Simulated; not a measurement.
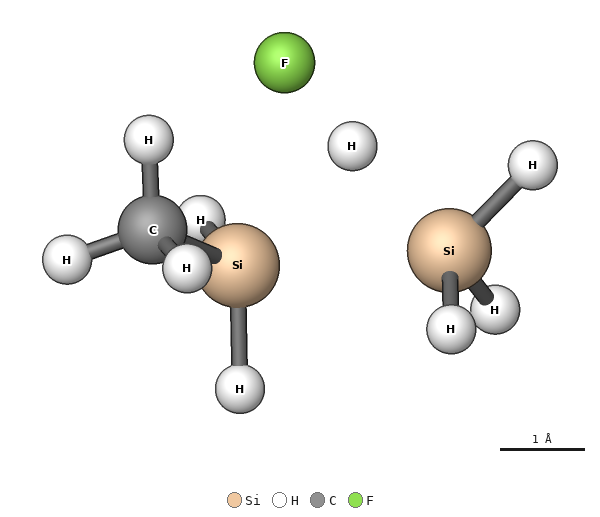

**Figure 1.** The starting structure (ball-and-stick view, seen at an oblique angle). Bond lengths as drawn: C–H 1.08 to 1.09 Å, C–Si 1.89 Å and H–Si 1.45 to 1.48 Å.

## CH9FSi2: geometry relaxation

- system: CH9FSi2
- method: RKS PBE0-D4/def2-SVP

The input holds or restrains some coordinates. Figures and captions count atoms from 1; the log counts them from 0 in places.

**Input file**
```yaml
crystal:
  periodic: [false, false, false]
  atoms:
    - {symbol: Si, position_ang: [-0.120300, -0.957300, 0.223000]}
    - {symbol: Si, position_ang: [-0.447800, 1.437300, 1.143200]}
    - {symbol: H, position_ang: [-1.513100, -1.360600, 0.508100]}
    - {symbol: H, position_ang: [0.764600, -1.824200, 0.979700]}
    - {symbol: C, position_ang: [0.086100, -0.918100, -1.655100]}
    - {symbol: H, position_ang: [0.989100, 0.649800, 0.608200]}
    - {symbol: F, position_ang: [2.120200, 0.118900, 0.234500]}
    - {symbol: H, position_ang: [-1.616200, 1.785100, 0.331100]}
    - {symbol: H, position_ang: [-0.936700, 1.131200, 2.487800]}
    - {symbol: H, position_ang: [0.298600, 2.695200, 1.267400]}
    - {symbol: H, position_ang: [-0.079600, -1.909100, -2.068100]}
    - {symbol: H, position_ang: [-0.628900, -0.243700, -2.118900]}
    - {symbol: H, position_ang: [1.083900, -0.604400, -1.940800]}
basis:
  gaussian: {orbitals: def2-SVP}
hamiltonian: {xc: pbe0, dispersion: d4}
relax: {f_tol: 0.04, max_steps: 150, escape_saddle: false, constraints: [{distance: [0, 6]}, {distance: [1, 5]}, {distance: [0, 1]}, {distance: [5, 6]}]}
```

Hardware: 8 threads of Arm Neoverse V1, 23 GiB of memory available, shared host.

Command:
```bash
dft run in.yaml --threads 8 --pin off --events-out ev --progress --plain --max-ram 19148MiB
```

**Output**
```
Functional definition: PBE0
  name "PBE0"
  cite "Adamo & Barone, J. Chem. Phys. 110, 6158 (1999) doi:10.1063/1.478522"
  cite "Perdew, Burke & Ernzerhof, Phys. Rev. Lett. 77, 3865 (1996) doi:10.1103/PhysRevLett.77.3865"
  parent pbe
  parameter a = 0.25
  parameter kappa = 0.804
  parameter beta = 0.06672455060314922
  exchange = (1 - a)*pbe_x(kappa = kappa, mu = beta*pi^2/3) + a*exact_x
  correlation = pbe_c(beta = beta)
1145 factors; integrals over basis functions are off by at most 4.9e-4 eV
mean field evaluation 1: about -19629.3575 eV, gradient 5.1e1 eV
mean field evaluation 2: about -19615.5765 eV, gradient 9.9e1 eV
mean field evaluation 4: about -19634.9748 eV, gradient 3.8e0 eV
mean field evaluation 8: about -19635.0138 eV, gradient 2.3e-2 eV
mean field -19635.01378012 eV, -721.5734473292 hartree, gradient 3.0e-5 eV, S^2 0.000000; 0 other end points of the search recorded, 0 dependent functions left out
the calculation of the forces begins
reference -19635.01380849 eV, -721.5734483718 hartree; 26, 26 occupied and 83, 83 virtual orbitals, 1145 factors
relax step   1: F+E_penalty+E_count = -19635.22829394 eV  Δ(F+E_penalty+E_count) = +0.000e0 eV  max|allowed force component| = 1.224e0 eV/Å  Δτ_max = 0.0000 Å  (25 SCF iters, accepted)
  distance Si 0 - F 6 held at 2.485594 Å   reaction = +5.4087e-1 eV/Å
  distance Si 1 - H 5 held at 1.723677 Å   reaction = -1.0583e0 eV/Å
  distance Si 0 - Si 1 held at 2.586143 Å   reaction = +4.6961e-1 eV/Å
  distance H 5 - F 6 held at 1.304183 Å   reaction = +2.6129e0 eV/Å
these checks for a lower state are left out or cut short: starts, cluster_reference, orbital_swaps, neighbouring_geometries, increment
1145 factors; integrals over basis functions are off by at most 5.8e-4 eV
mean field evaluation 16: about -19635.1196 eV, gradient 6.0e0 eV
mean field -19635.24084360 eV, -721.5817917581 hartree, gradient 1.8e-5 eV, S^2 0.000000; 0 other end points of the search recorded, 0 dependent functions left out
the calculation of the forces begins
reference -19635.24087219 eV, -721.5817928086 hartree; 26, 26 occupied and 83, 83 virtual orbitals, 1145 factors
relax step   2: F+E_penalty+E_count = -19635.45612853 eV  Δ(F+E_penalty+E_count) = -2.278e-1 eV  max|allowed force component| = 3.138e-1 eV/Å  Δτ_max = 0.1902 Å  (28 SCF iters, accepted)
  distance Si 0 - F 6 held at 2.485594 Å   reaction = +3.5350e-1 eV/Å
  distance Si 1 - H 5 held at 1.723677 Å   reaction = -8.4743e-1 eV/Å
  distance Si 0 - Si 1 held at 2.586143 Å   reaction = +6.0749e-1 eV/Å
  distance H 5 - F 6 held at 1.304183 Å   reaction = +2.4269e0 eV/Å
these checks for a lower state are left out or cut short: starts, cluster_reference, orbital_swaps, neighbouring_geometries, increment
1145 factors; integrals over basis functions are off by at most 5.7e-4 eV
mean field -19635.26268897 eV, -721.5825945606 hartree, gradient 1.6e-5 eV, S^2 0.000000; 0 other end points of the search recorded, 0 dependent functions left out
the calculation of the forces begins
reference -19635.26271746 eV, -721.5825956075 hartree; 26, 26 occupied and 83, 83 virtual orbitals, 1145 factors
relax step   3: F+E_penalty+E_count = -19635.47864140 eV  Δ(F+E_penalty+E_count) = -2.251e-2 eV  max|allowed force component| = 9.122e-2 eV/Å  Δτ_max = 0.0774 Å  (28 SCF iters, accepted)
  distance Si 0 - F 6 held at 2.485594 Å   reaction = +2.7522e-1 eV/Å
  distance Si 1 - H 5 held at 1.723677 Å   reaction = -8.0079e-1 eV/Å
  distance Si 0 - Si 1 held at 2.586143 Å   reaction = +5.7216e-1 eV/Å
  distance H 5 - F 6 held at 1.304183 Å   reaction = +2.3298e0 eV/Å
these checks for a lower state are left out or cut short: starts, cluster_reference, orbital_swaps, neighbouring_geometries, increment
1145 factors; integrals over basis functions are off by at most 5.6e-4 eV
mean field evaluation 32: about -19635.2663 eV, gradient 9.8e-2 eV
mean field -19635.26627497 eV, -721.5827263437 hartree, gradient 1.9e-5 eV, S^2 0.000000; 0 other end points of the search recorded, 0 dependent functions left out
the calculation of the forces begins
reference -19635.26630345 eV, -721.5827273903 hartree; 26, 26 occupied and 83, 83 virtual orbitals, 1145 factors
relax step   4: F+E_penalty+E_count = -19635.48193779 eV  Δ(F+E_penalty+E_count) = -3.296e-3 eV  max|allowed force component| = 4.039e-2 eV/Å  Δτ_max = 0.0314 Å  (28 SCF iters, accepted)
  distance Si 0 - F 6 held at 2.485594 Å   reaction = +2.4722e-1 eV/Å
  distance Si 1 - H 5 held at 1.723677 Å   reaction = -7.5361e-1 eV/Å
  distance Si 0 - Si 1 held at 2.586143 Å   reaction = +5.6233e-1 eV/Å
  distance H 5 - F 6 held at 1.304183 Å   reaction = +2.2969e0 eV/Å
these checks for a lower state are left out or cut short: starts, cluster_reference, orbital_swaps, neighbouring_geometries, increment
1145 factors; integrals over basis functions are off by at most 5.6e-4 eV
mean field -19635.26667942 eV, -721.5827412069 hartree, gradient 7.9e-6 eV, S^2 0.000000; 0 other end points of the search recorded, 0 dependent functions left out
the calculation of the forces begins
reference -19635.26670788 eV, -721.5827422527 hartree; 26, 26 occupied and 83, 83 virtual orbitals, 1145 factors
relax step   5: F+E_penalty+E_count = -19635.48244655 eV  Δ(F+E_penalty+E_count) = -5.088e-4 eV  max|allowed force component| = 2.500e-2 eV/Å  Δτ_max = 0.0176 Å  (24 SCF iters, accepted)
```

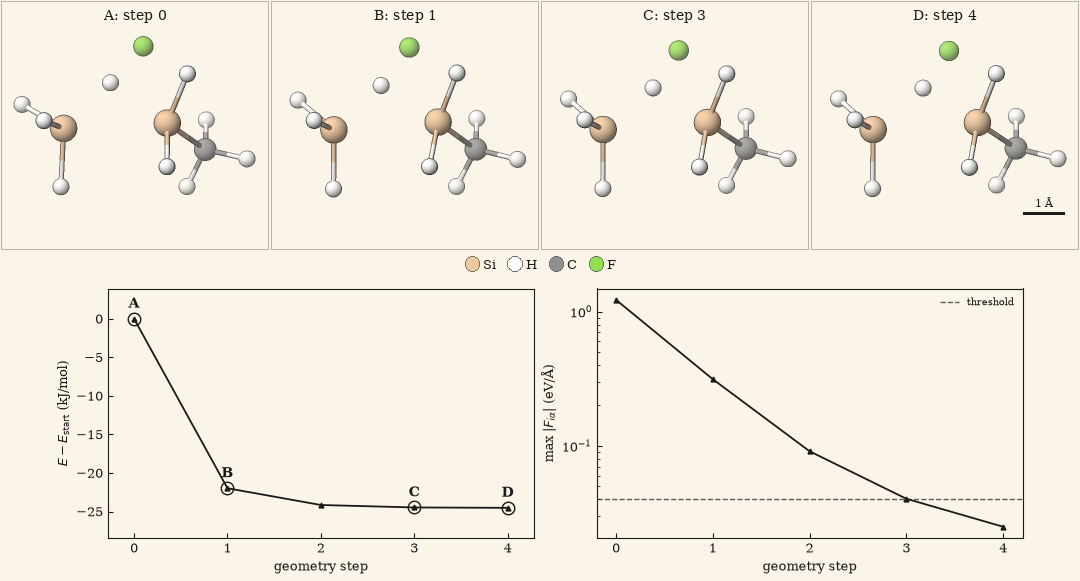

**Figure 2.** Frames of the restrained relaxation (ball-and-stick view, seen at a tilt) above the curves, on which the letters mark them (the first geometry is step 0 here and step 1 in the log).

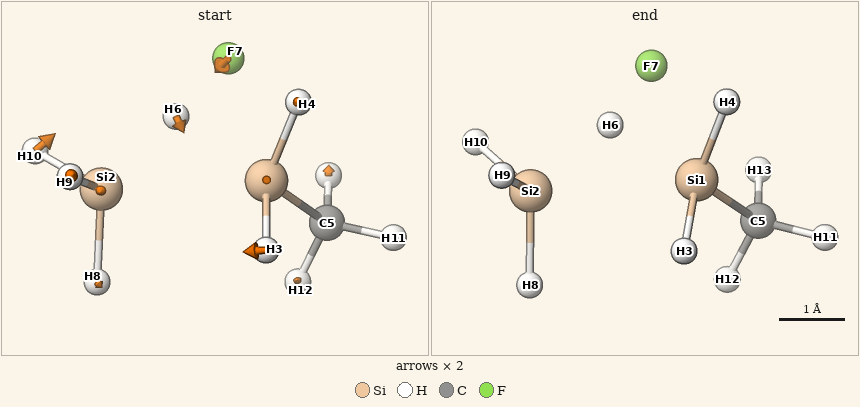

**Figure 3.** Before (left) and after (right) the restrained relaxation, at one scale (ball-and-stick view, seen at a tilt). The orange arrows give the displacements, magnified 2 times. The energy falls by 24.5 kJ/mol in 4 geometry steps. Largest force component: 1.2 eV/Å at the start, 0.025 eV/Å at the end. The largest move after the best rigid fit is that of F7, 0.22 Å. By element the largest moves are F 0.22 Å, H 0.21 Å, Si 0.08 Å, C 0.04 Å. Among the contacts that change: Si1–C5 1.890 → 1.860 Å, Si1–H4 1.452 → 1.481 Å, Si1–H3 1.478 → 1.505 Å, Si2–H8 1.465 → 1.492 Å. Among the angles that change: H8–Si2–H10 104.4° → 110.2°, H9–Si2–H10 105.7° → 110.6°, H8–Si2–H9 107.0° → 111.3°. (Atoms are counted from 1 in the order of the input.)

```
  distance Si 0 - F 6 held at 2.485594 Å   reaction = +2.5771e-1 eV/Å
  distance Si 1 - H 5 held at 1.723677 Å   reaction = -7.6103e-1 eV/Å
  distance Si 0 - Si 1 held at 2.586143 Å   reaction = +5.8346e-1 eV/Å
  distance H 5 - F 6 held at 1.304183 Å   reaction = +2.2925e0 eV/Å
1145 factors; integrals over basis functions are off by at most 5.6e-4 eV
mean field -19635.26667942 eV, -721.5827412069 hartree, gradient 7.9e-6 eV, S^2 0.000000; 1 other end points of the search recorded, 0 dependent functions left out
the calculation of the forces begins
reference -19635.26670788 eV, -721.5827422527 hartree; 26, 26 occupied and 83, 83 virtual orbitals, 1145 factors
Total energy: -19635.48247501 eV, -721.5906715485 hartree
Atom 0 at    -0.087202    -0.936273     0.191079 Å, force     0.146488     0.655721     0.213345 eV/Å
Atom 1 at    -0.503762     1.413348     1.188021 Å, force    -0.518718    -0.173113     0.052461 eV/Å
Atom 2 at    -1.529399    -1.170351     0.550230 Å, force    -0.001078    -0.011450     0.016841 eV/Å
Atom 3 at     0.743819    -1.828488     1.032241 Å, force    -0.018356    -0.007654     0.006982 eV/Å
Atom 4 at     0.120617    -0.933503    -1.656771 Å, force     0.000693    -0.022022    -0.024997 eV/Å
Atom 5 at     0.866625     0.592891     0.539985 Å, force     2.716522    -0.867988    -1.025839 eV/Å
Atom 6 at     2.067450     0.301078     0.123141 Å, force    -2.327091     0.399883     0.745893 eV/Å
Atom 7 at    -1.658813     1.746428     0.305093 Å, force    -0.001788     0.017353     0.007635 eV/Å
Atom 8 at    -0.957491     1.053011     2.561151 Å, force     0.000745    -0.015534    -0.012409 eV/Å
Atom 9 at     0.454923     2.552057     1.233997 Å, force     0.008631     0.015468     0.008790 eV/Å
Atom 10 at    -0.081339    -1.935895    -2.067342 Å, force    -0.004587     0.015716     0.006979 eV/Å
Atom 11 at    -0.585477    -0.226016    -2.117434 Å, force     0.008158    -0.004848    -0.000940 eV/Å
Atom 12 at     1.149950    -0.628188    -1.883291 Å, force    -0.009619    -0.001532     0.005259 eV/Å
Dipole moment:    -0.621214    -0.071522    -0.031167 e Å
```

**Trajectory as extended XYZ (Å, eV, eV/Å), 5 frames, from step=1 to step=5**
```
13
Properties=species:S:1:pos:R:3:forces:R:3 step=1 energy=-19635.22829
Si   -0.1203   -0.9573    0.2230    0.7569   0.9298  -1.0545
Si   -0.4478    1.4373    1.1432   -0.9465  -0.2556   0.2466
H    -1.5131   -1.3606    0.5081   -0.4800   0.2223   0.2781
H     0.7646   -1.8242    0.9797    0.2538  -0.3213   0.4307
C     0.0861   -0.9181   -1.6551    0.0046   0.1208   0.6703
H     0.9891    0.6498    0.6082    2.9394  -1.8655  -1.1999
F     2.1202    0.1189    0.2345   -2.5330   1.3017   0.8004
H    -1.6162    1.7851    0.3311   -0.4320  -0.0257  -0.4834
H    -0.9367    1.1312    2.4878   -0.1393  -0.2462   0.5657
H     0.2986    2.6952    1.2674    0.6716   0.2191  -0.1239
H    -0.0796   -1.9091   -2.0681   -0.1897  -0.5538  -0.1081
H    -0.6289   -0.2437   -2.1189   -0.3986   0.2855  -0.1331
H     1.0839   -0.6044   -1.9408    0.4927   0.1889   0.1110
13
Properties=species:S:1:pos:R:3:forces:R:3 step=2 energy=-19635.45613
Si   -0.0744   -0.9519    0.1898    0.1241   1.0356   0.0656
Si   -0.5085    1.3998    1.1742   -0.3882   0.1320   0.0355
H    -1.5190   -1.1795    0.5659    0.0859  -0.0393  -0.0385
H     0.7673   -1.8350    1.0169    0.0187  -0.1235   0.0496
C     0.1026   -0.9197   -1.6736    0.0056  -0.0957   0.2651
H     0.9184    0.6295    0.5897    2.8056  -1.3549  -1.0404
F     2.1072    0.2387    0.2224   -2.5015   0.6755   0.6370
H    -1.6621    1.7264    0.2890   -0.0229  -0.0038  -0.0307
H    -0.9683    1.0816    2.5514   -0.0112  -0.0592   0.0570
H     0.4306    2.5771    1.2105   -0.1259  -0.1967  -0.0033
H    -0.0938   -1.9246   -2.0724   -0.0336  -0.0895  -0.0539
H    -0.6197   -0.2276   -2.1249   -0.0729   0.0634   0.0090
H     1.1194   -0.6147   -1.9389    0.1164   0.0561   0.0480
13
Properties=species:S:1:pos:R:3:forces:R:3 step=3 energy=-19635.47864
Si   -0.0788   -0.9470    0.1978    0.0979   0.7470   0.1710
Si   -0.5059    1.4099    1.1729   -0.4857  -0.0586   0.0883
H    -1.5229   -1.1854    0.5639    0.0559   0.0103  -0.0148
H     0.7433   -1.8590    1.0254    0.0152   0.0122   0.0087
C     0.1142   -0.9175   -1.6545    0.0173  -0.0904   0.0264
H     0.8851    0.6000    0.5564    2.7453  -1.0278  -1.0150
F     2.0845    0.2766    0.1589   -2.3922   0.4683   0.7144
H    -1.6619    1.7350    0.2833    0.0379  -0.0112   0.0355
H    -0.9584    1.0659    2.5526    0.0036   0.0026  -0.0431
H     0.4493    2.5627    1.2071   -0.0737  -0.0912   0.0081
H    -0.0801   -1.9210   -2.0673   -0.0063   0.0305  -0.0091
H    -0.6068   -0.2168   -2.1014    0.0071   0.0001  -0.0009
H     1.1382   -0.6034   -1.8950   -0.0222   0.0081   0.0305
13
Properties=species:S:1:pos:R:3:forces:R:3 step=4 energy=-19635.48194
Si   -0.0837   -0.9347    0.1891    0.1343   0.5994   0.2524
Si   -0.5026    1.4142    1.1868   -0.5336  -0.1663   0.0454
H    -1.5243   -1.1711    0.5545   -0.0054   0.0041   0.0028
H     0.7405   -1.8384    1.0264   -0.0071   0.0153  -0.0037
C     0.1183   -0.9319   -1.6593    0.0103  -0.0067  -0.0188
H     0.8694    0.5901    0.5469    2.7212  -0.8597  -0.9982
F     2.0736    0.2989    0.1395   -2.3428   0.3859   0.7109
H    -1.6582    1.7407    0.3014    0.0034   0.0146   0.0116
H    -0.9575    1.0610    2.5618    0.0060  -0.0209  -0.0201
H     0.4519    2.5562    1.2269    0.0148   0.0166   0.0090
H    -0.0797   -1.9354   -2.0699    0.0005   0.0262   0.0177
H    -0.5940   -0.2279   -2.1161    0.0206  -0.0067  -0.0073
H     1.1461   -0.6215   -1.8879   -0.0222  -0.0019  -0.0018
13
Properties=species:S:1:pos:R:3:forces:R:3 step=5 energy=-19635.48245
Si   -0.0872   -0.9363    0.1911    0.1465   0.6557   0.2133
Si   -0.5038    1.4133    1.1880   -0.5187  -0.1731   0.0525
H    -1.5294   -1.1704    0.5502   -0.0011  -0.0115   0.0168
H     0.7438   -1.8285    1.0322   -0.0184  -0.0077   0.0070
C     0.1206   -0.9335   -1.6568    0.0007  -0.0220  -0.0250
H     0.8666    0.5929    0.5400    2.7165  -0.8680  -1.0258
F     2.0675    0.3011    0.1231   -2.3271   0.3999   0.7459
H    -1.6588    1.7464    0.3051   -0.0018   0.0174   0.0076
H    -0.9575    1.0530    2.5612    0.0007  -0.0155  -0.0124
H     0.4549    2.5521    1.2340    0.0086   0.0155   0.0088
H    -0.0813   -1.9359   -2.0673   -0.0046   0.0157   0.0070
H    -0.5855   -0.2260   -2.1174    0.0082  -0.0048  -0.0009
H     1.1500   -0.6282   -1.8833   -0.0096  -0.0015   0.0053
```

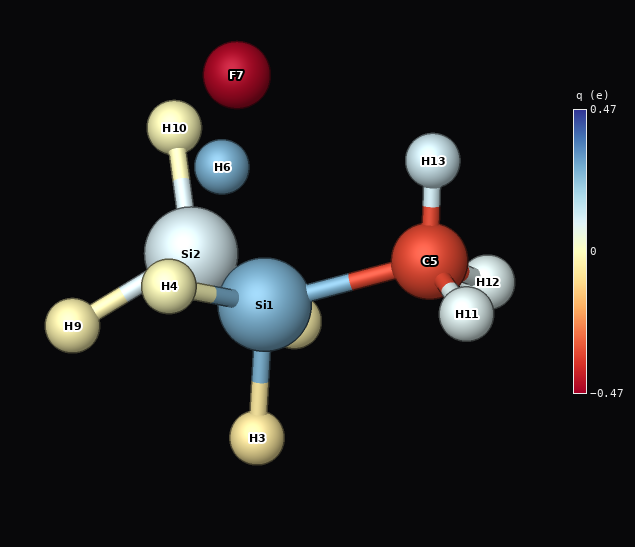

**Figure 4.** Mulliken charges, as the colour of each atom (ball-and-stick view, seen at a tilt; atoms are numbered from 1 in the order of the input; Mulliken charges depend strongly on the basis). By element: Si +0.10 to +0.26, H −0.06 to +0.27, C −0.34 and F −0.45 e.

**Key numbers**

```json
{"quantity": "outcome", "value": "converged under the restraints of the input"}
{"quantity": "total energy", "value": "−19635.4825 eV"}
{"quantity": "mean-field energy", "value": "−19635.2667 eV"}
{"quantity": "dispersion energy", "value": "−0.2158 eV"}
{"quantity": "SCF solution under orbital rotations", "value": "stable"}
{"quantity": "largest force (length of the vector) at the end, held atoms and coordinates included", "value": "3.031 eV/Å"}
{"quantity": "dipole moment", "value": "3.01 D"}
{"quantity": "wall time", "value": "6.5 s (CPU time 39 s)"}
{"quantity": "peak memory", "value": "0.25 GiB"}
```
